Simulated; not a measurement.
# Which axis? Three views of EuCo₂Si₂

EuCo₂Si₂, tetragonal, space group I4/mmm (No. 139), with a = 3.858 Å and c = 9.918 Å. Cell and atoms were relaxed with PBEsol.

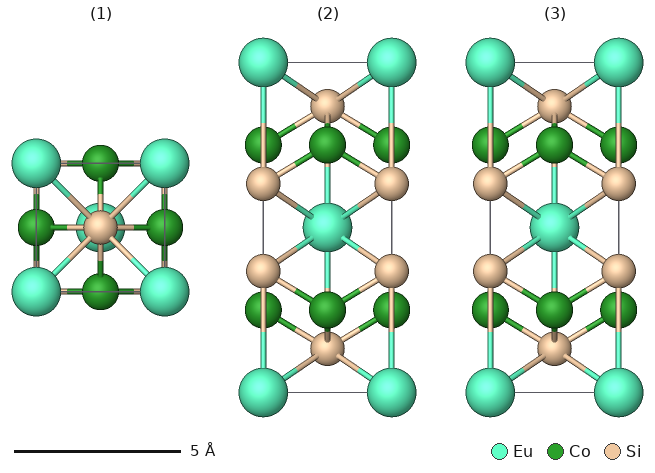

**Which panel looks down c?** Panel (1). Down c the outline of a tetragonal cell is a square, 3.86 Å on a side. The other two show rectangles of 3.86 by 9.92 Å.

Atoms that lie behind one another merge in such a view: the 27 balls drawn show at 17 places down a, 17 places down b and 9 places down c.

The run says nothing on whether this crystal structure is the stable one.

Measured cost: 67 s on 8 threads of Arm Neoverse V1, shared host (cell relaxation, PBEsol, spin-polarised, EuCo2Si2, 5 atoms, k-mesh 10×10×10, cutoff 420 eV).
